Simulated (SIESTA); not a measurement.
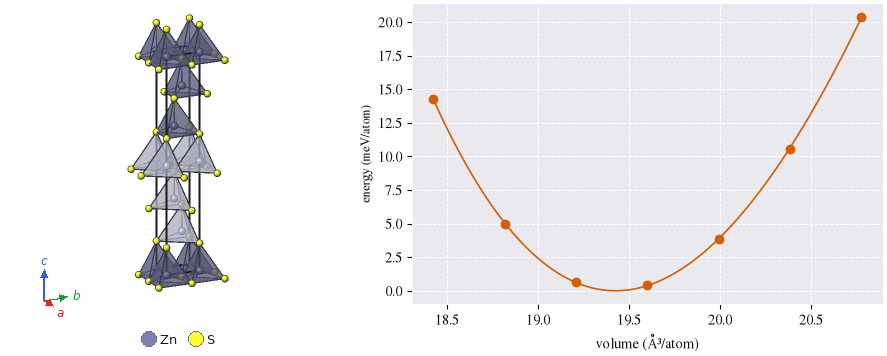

The plot gives the computed energy against volume for ZnS, space group P6_3mc (No. 186). The conventional cell is drawn beside the plot.

Starting cell:
```xyz
12
Lattice="3.8120 0.0000 0.0000 -1.9060 3.3013 0.0000 0.0000 0.0000 18.6900" Properties=species:S:1:pos:R:3 pbc="T T T"
Zn    0.0000    2.2009   15.5749
Zn    1.9060    1.1004    6.2299
Zn    1.9060    1.1004   12.4601
Zn    0.0000    2.2009    3.1151
Zn    0.0000    0.0000    9.3450
Zn    0.0000    0.0000    0.0000
S     0.0000    2.2009   17.9112
S     1.9060    1.1004    8.5662
S     1.9060    1.1004   14.7963
S     0.0000    2.2009    5.4513
S     0.0000    0.0000   11.6812
S     0.0000    0.0000    2.3362
```

Calculation (SIESTA 5.4.2): DFT in numerical atomic orbitals with pseudopotentials, no spin polarisation; energies at scaled volumes of the given cell, shape and fractions fixed, counted from the fit's minimum, third-order Birch-Murnaghan fit. Level: PBEsol.

```tsv
setting	value
k mesh	6×6×1
occupations	Fermi–Dirac
smearing width	0.05 eV
potentials	PseudoDojo 0.4 standard, converted to PSML, two zetas on semicore shells
program settings	basis DZP, mesh cutoff 800 Ry
```

What equilibrium volume and bulk modulus follow from the curve?

Answer. A third-order Birch–Murnaghan fit gives V0 = 19.43 Å³/atom, B0 = 79.5 GPa and B′ = 5.1.

Caveats: short basis over semicore shells; valence orbitals made in semicore potential; shape and atomic fractions are frozen while scaling, which makes layered, chain and framework solids too stiff.

The PBEsol equation of state behind this (12 atoms in its input) needed 7.4 min (wall time) on one thread of AMD EPYC 9R45 (Zen 5). The host was shared, so the time is rough.
